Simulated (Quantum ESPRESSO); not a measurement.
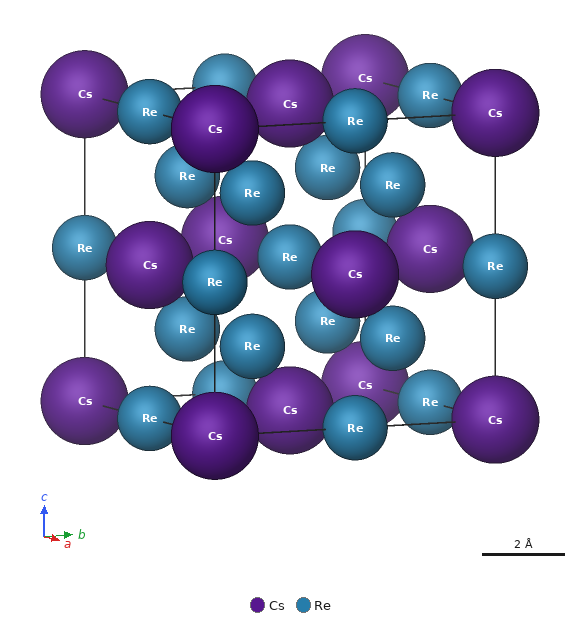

*The structure (spheres-only view of the cell 4 times as large as that of the calculation, set on its symmetry axes, seen at an oblique angle). An atom can appear more than once, as a periodic image.*

CsRe3: projected density-of-states run (part 1 of 2)

System: CsRe3 (4 atoms in the cell).
Method: Kohn-Sham DFT of a periodic cell, rev-vdW-DF2, SSSP 1.3 efficiency PBE, no spin polarisation (Quantum ESPRESSO 7.5).

The structure was made by swapping elements on the sites of another compound; it need not be a known phase.

## Input
```
&CONTROL
  calculation = 'scf'
  prefix = 'pwscf'
  outdir = './tmp'
  pseudo_dir = './pseudo'
  tprnfor = .true.
  tstress = .true.
  disk_io = 'low'
/
&SYSTEM
  ibrav = 0
  A = 5.36918022
  nat = 4
  ntyp = 2
  ecutwfc = 55
  ecutrho = 440
  nbnd = 37
  input_dft = 'vdw-df2-b86r'
  occupations = 'smearing'
  smearing = 'fd'
  degauss = 0.01469973
/
&ELECTRONS
  conv_thr = 8d-10
  electron_maxstep = 120
  mixing_beta = 0.5
/
ATOMIC_SPECIES
Cs   132.9055 Cs_pbe_v1.uspp.F.UPF
Re   186.2070 Re_pbe_v1.2.uspp.F.UPF
CELL_PARAMETERS alat
   0.0000000000    0.7071067806    0.7071067806
   0.7071067806    0.0000000000    0.7071067806
   0.7071067806    0.7071067806    0.0000000000
ATOMIC_POSITIONS alat
Cs     0.0000000000    0.0000000000    0.0000000000
Re     0.3535533903    0.3535533903    0.3535533903
Re     1.0606601709    1.0606601709    1.0606601709
Re     0.7071067806    0.7071067806    0.7071067806
K_POINTS automatic
6 6 6 0 0 0
```

## File nscf.in
```
&CONTROL
  calculation = 'nscf'
  prefix = 'pwscf'
  outdir = './tmp'
  pseudo_dir = './pseudo'
  disk_io = 'low'
/
&SYSTEM
  ibrav = 0
  A = 5.36918022
  nat = 4
  ntyp = 2
  ecutwfc = 55
  ecutrho = 440
  nbnd = 37
  input_dft = 'vdw-df2-b86r'
  occupations = 'tetrahedra_opt'
/
&ELECTRONS
  conv_thr = 1d-08
  electron_maxstep = 120
  mixing_beta = 0.5
/
ATOMIC_SPECIES
Cs   132.9055 Cs_pbe_v1.uspp.F.UPF
Re   186.2070 Re_pbe_v1.2.uspp.F.UPF
CELL_PARAMETERS alat
   0.0000000000    0.7071067806    0.7071067806
   0.7071067806    0.0000000000    0.7071067806
   0.7071067806    0.7071067806    0.0000000000
ATOMIC_POSITIONS alat
Cs     0.0000000000    0.0000000000    0.0000000000
Re     0.3535533903    0.3535533903    0.3535533903
Re     1.0606601709    1.0606601709    1.0606601709
Re     0.7071067806    0.7071067806    0.7071067806
K_POINTS automatic
9 9 9 0 0 0
```

## File projwfc.in
```
&PROJWFC
  prefix = 'pwscf'
  outdir = './tmp'
  filpdos = 'p'
  Emin = -4
  Emax = 21
  DeltaE = 0.05
/
```

Run as:
```bash
OMP_NUM_THREADS=1 pw.x -in pw.in > pw.out
OMP_NUM_THREADS=1 pw.x -in nscf.in > nscf.out
OMP_NUM_THREADS=1 projwfc.x -in projwfc.in > projwfc.out
```

## Output
```
This program is part of the open-source Quantum ESPRESSO suite
     for quantum simulation of materials; please cite
         "P. Giannozzi et al., J. Phys.:Condens. Matter 21 395502 (2009);
         "P. Giannozzi et al., J. Phys.:Condens. Matter 29 465901 (2017);
         "P. Giannozzi et al., J. Chem. Phys. 152 154105 (2020);
          URL
     in publications or presentations arising from this work. More details at

     IMPORTANT: XC functional enforced from input :
     Exchange-correlation= VDW-DF2-B86R
                           (   1   4  26   0   2   0   0)
     Any further DFT definition will be discarded
     Please, verify this is what you really want

     Message from routine setup:
     using ibrav=0 with symmetry is DISCOURAGED, use correct ibrav instead

     G-vector sticks info
     --------------------
     sticks:   dense  smooth     PW     G-vecs:    dense   smooth      PW
     Sum        3115    1555    439               115147    40821    6231

     Using Slab Decomposition

     bravais-lattice index     =            0
     lattice parameter (alat)  =      10.1463  a.u.
     unit-cell volume          =     738.5936 (a.u.)^3
     number of atoms/cell      =            4
     number of atomic types    =            2
     number of electrons       =        54.00
     number of Kohn-Sham states=           37
     kinetic-energy cutoff     =      55.0000  Ry
     charge density cutoff     =     440.0000  Ry
     scf convergence threshold =      8.0E-10
     mixing beta               =       0.5000
     number of iterations used =            8  plain     mixing
     Exchange-correlation= VDW-DF2-B86R
                           (   1   4  26   0   2   0   0)

     celldm(1)=  10.146280  celldm(2)=   0.000000  celldm(3)=   0.000000
     celldm(4)=   0.000000  celldm(5)=   0.000000  celldm(6)=   0.000000

     crystal axes: (cart. coord. in units of alat)
               a(1) = (   0.000000   0.707107   0.707107 )
               a(2) = (   0.707107   0.000000   0.707107 )
               a(3) = (   0.707107   0.707107   0.000000 )

     reciprocal axes: (cart. coord. in units 2 pi/alat)
               b(1) = ( -0.707107  0.707107  0.707107 )
               b(2) = (  0.707107 -0.707107  0.707107 )
               b(3) = (  0.707107  0.707107 -0.707107 )

     PseudoPot. # 1 for Cs read from file:
     Cs_pbe_v1.uspp.F.UPF
     Pseudo is Ultrasoft + core correction, Zval =  9.0
     Generated by new atomic code, or converted to UPF format
     Using radial grid of  905 points,  6 beta functions with:
                l(1) =   0
                l(2) =   0
                l(3) =   1
                l(4) =   1
                l(5) =   2
                l(6) =   2
     Q(r) pseudized with  6 coefficients,  rinner =    1.500   1.500   1.500
                                                       1.500   1.500

     PseudoPot. # 2 for Re read from file:
     Re_pbe_v1.2.uspp.F.UPF
     Pseudo is Ultrasoft + core correction, Zval = 15.0
     Generated by new atomic code, or converted to UPF format
     Using radial grid of  981 points,  8 beta functions with:
                l(1) =   0
                l(2) =   0
                l(3) =   1
                l(4) =   1
                l(5) =   2
                l(6) =   2
                l(7) =   3
                l(8) =   3
     Q(r) pseudized with  8 coefficients,  rinner =    1.150   1.150   1.150
                                                       1.150   1.150   1.150
                                                       1.150

     atomic species   valence    mass     pseudopotential
     Cs                9.00   132.90550     Cs( 1.00)
     Re               15.00   186.20700     Re( 1.00)

     48 Sym. Ops., with inversion, found

   Cartesian axes

     site n.     atom                  positions (alat units)
         1        Cs     tau(   1) = (   0.0000000   0.0000000   0.0000000  )
         2        Re     tau(   2) = (   0.3535534   0.3535534   0.3535534  )
         3        Re     tau(   3) = (   1.0606602   1.0606602   1.0606602  )
         4        Re     tau(   4) = (   0.7071068   0.7071068   0.7071068  )

     number of k points=    16  Fermi-Dirac smearing, width (Ry)=  0.0147
                       cart. coord. in units 2pi/alat
        k(    1) = (   0.0000000   0.0000000   0.0000000), wk =   0.0092593
        k(    2) = (   0.1178511   0.1178511  -0.1178511), wk =   0.0740741
        k(    3) = (   0.2357023   0.2357023  -0.2357023), wk =   0.0740741
        k(    4) = (  -0.3535534  -0.3535534   0.3535534), wk =   0.0370370
        k(    5) = (   0.2357023   0.0000000  -0.0000000), wk =   0.0555556
        k(    6) = (   0.3535534   0.1178511  -0.1178511), wk =   0.2222222
        k(    7) = (  -0.2357023  -0.4714045   0.4714045), wk =   0.2222222
        k(    8) = (  -0.1178511  -0.3535534   0.3535534), wk =   0.2222222
        k(    9) = (   0.0000000  -0.2357023   0.2357023), wk =   0.1111111
        k(   10) = (   0.4714045   0.0000000  -0.0000000), wk =   0.0555556
        k(   11) = (  -0.1178511  -0.5892557   0.5892557), wk =   0.2222222
        k(   12) = (  -0.0000000  -0.4714045   0.4714045), wk =   0.1111111
        k(   13) = (  -0.7071068   0.0000000   0.0000000), wk =   0.0277778
        k(   14) = (  -0.2357023  -0.4714045   0.7071068), wk =   0.2222222
        k(   15) = (  -0.1178511  -0.3535534   0.5892557), wk =   0.2222222
        k(   16) = (  -0.7071068   0.2357023   0.0000000), wk =   0.1111111

     Dense  grid:   115147 G-vectors     FFT dimensions: (  72,  72,  72)

     Smooth grid:    40821 G-vectors     FFT dimensions: (  48,  48,  48)

     Initial potential from superposition of free atoms

     starting charge      52.4605, renormalised to      54.0000

     negative rho (up, down):  4.017E-01 0.000E+00

     %%%%%%%%%%%%%%%%%%%%%%%%%%%%%%%%%%%%%%%%%%%%%%%%%%%%%%%%%%%%%%%%%%%%%%%%
     %                                                                      %
     % You are using vdW-DF, which was implemented by the Thonhauser group. %
     % Please cite the following two papers that made this development      %
     % possible and the two reviews that describe the various versions:     %
     %                                                                      %
     %   T. Thonhauser et al., PRL 115, 136402 (2015).                      %
     %   T. Thonhauser et al., PRB 76, 125112 (2007).                       %
     %   K. Berland et al., Rep. Prog. Phys. 78, 066501 (2015).             %
     %   D.C. Langreth et al., J. Phys.: Condens. Matter 21, 084203 (2009). %
     %                                                                      %
     % If you are calculating stress with vdW-DF, please also cite:         %
     %                                                                      %
     %   R. Sabatini et al., J. Phys.: Condens. Matter 24, 424209 (2012).   %
     %                                                                      %
     %%%%%%%%%%%%%%%%%%%%%%%%%%%%%%%%%%%%%%%%%%%%%%%%%%%%%%%%%%%%%%%%%%%%%%%%

     %%%%%%%%%%%%%%%%%%%%%%%%%%%%%%%%%%%%%%%%%%%%%%%%%%%%%%%%%%%%%%%%%%%%%%%%
     %                                                                      %
     %  vdW-DF NEWS:                                                        %
     %                                                                      %
     %  * vdW-DF3 is now available. DOI: 10.1021/acs.jctc.0c00471           %
     %    use with input_dft = 'vdW-DF3-opt1' or 'vdW-DF3-opt2'             %
     %                                                                      %
     %  * Unscreened and range-separated hybrid vdW-DF-cx functionals       %
     %    DOI: 10.1063/1.4986522 and 10.1088/1361-648X/ac2ad2               %
     %    use with input_dft = 'vdW-DF-cx0'    and 'vdW-DF-ahcx'            %
     %  * Unscreened and range-separated hybrid vdW-DF2-b86r functionals    %
     %    DOI: 10.1063/1.4986522 and DOI: 10.1103/PhysRevX.12.041003        %
     %    use with input_dft = 'vdW-DF2-br0' and 'vdW-DF2-ahbr'             %
     %                                                                      %
     %%%%%%%%%%%%%%%%%%%%%%%%%%%%%%%%%%%%%%%%%%%%%%%%%%%%%%%%%%%%%%%%%%%%%%%%

     Starting wfcs are   52 randomized atomic wfcs

     Self-consistent Calculation

     iteration #  1     ecut=    55.00 Ry     beta= 0.50
     Davidson diagonalization with overlap
     ethr =  1.00E-02,  avg # of iterations =  2.1

     negative rho (up, down):  4.115E-01 0.000E+00

     total energy              =    -633.63346491 Ry
     estimated scf accuracy    <       0.75233036 Ry

     iteration #  2     ecut=    55.00 Ry     beta= 0.50
     Davidson diagonalization with overlap
     ethr =  1.39E-03,  avg # of iterations =  2.1

     negative rho (up, down):  4.064E-01 0.000E+00

     total energy              =    -633.42108078 Ry
     estimated scf accuracy    <       1.78504081 Ry

     iteration #  3     ecut=    55.00 Ry     beta= 0.50
     Davidson diagonalization with overlap
     ethr =  1.39E-03,  avg # of iterations =  2.0

     negative rho (up, down):  3.986E-01 0.000E+00

     total energy              =    -633.53642542 Ry
     estimated scf accuracy    <       6.49140221 Ry

     iteration #  4     ecut=    55.00 Ry     beta= 0.50
     Davidson diagonalization with overlap
     ethr =  1.39E-03,  avg # of iterations =  1.8

     negative rho (up, down):  3.966E-01 0.000E+00

     total energy              =    -633.82494278 Ry
     estimated scf accuracy    <       0.02573212 Ry

     iteration #  5     ecut=    55.00 Ry     beta= 0.50
     Davidson diagonalization with overlap
     ethr =  4.77E-05,  avg # of iterations =  4.3

     negative rho (up, down):  3.945E-01 0.000E+00

     total energy              =    -633.83028630 Ry
     estimated scf accuracy    <       0.00235122 Ry

     iteration #  6     ecut=    55.00 Ry     beta= 0.50
     Davidson diagonalization with overlap
     ethr =  4.35E-06,  avg # of iterations =  3.2

     negative rho (up, down):  3.937E-01 0.000E+00

     total energy              =    -633.83056425 Ry
     estimated scf accuracy    <       0.00147197 Ry

     iteration #  7     ecut=    55.00 Ry     beta= 0.50
     Davidson diagonalization with overlap
     ethr =  2.73E-06,  avg # of iterations =  1.1

     negative rho (up, down):  3.937E-01 0.000E+00

     total energy              =    -633.83067223 Ry
     estimated scf accuracy    <       0.00011362 Ry

     iteration #  8     ecut=    55.00 Ry     beta= 0.50
     Davidson diagonalization with overlap
     ethr =  2.10E-07,  avg # of iterations =  2.8

     negative rho (up, down):  3.937E-01 0.000E+00

     total energy              =    -633.83069207 Ry
     estimated scf accuracy    <       0.00000730 Ry

     iteration #  9     ecut=    55.00 Ry     beta= 0.50
     Davidson diagonalization with overlap
     ethr =  1.35E-08,  avg # of iterations =  6.2

     negative rho (up, down):  3.937E-01 0.000E+00

     total energy              =    -633.83069675 Ry
     estimated scf accuracy    <       0.00000113 Ry

     iteration # 10     ecut=    55.00 Ry     beta= 0.50
     Davidson diagonalization with overlap
     ethr =  2.09E-09,  avg # of iterations =  3.8

     negative rho (up, down):  3.937E-01 0.000E+00

     total energy              =    -633.83069720 Ry
     estimated scf accuracy    <       0.00000010 Ry

     iteration # 11     ecut=    55.00 Ry     beta= 0.50
     Davidson diagonalization with overlap
     ethr =  1.93E-10,  avg # of iterations =  3.3
```

Timing: the Quantum ESPRESSO run behind this (4 atoms in its input) took 6.8 min (wall time) on one thread of Intel Xeon 6975P-C (Granite Rapids). The host was shared, so the time is rough.
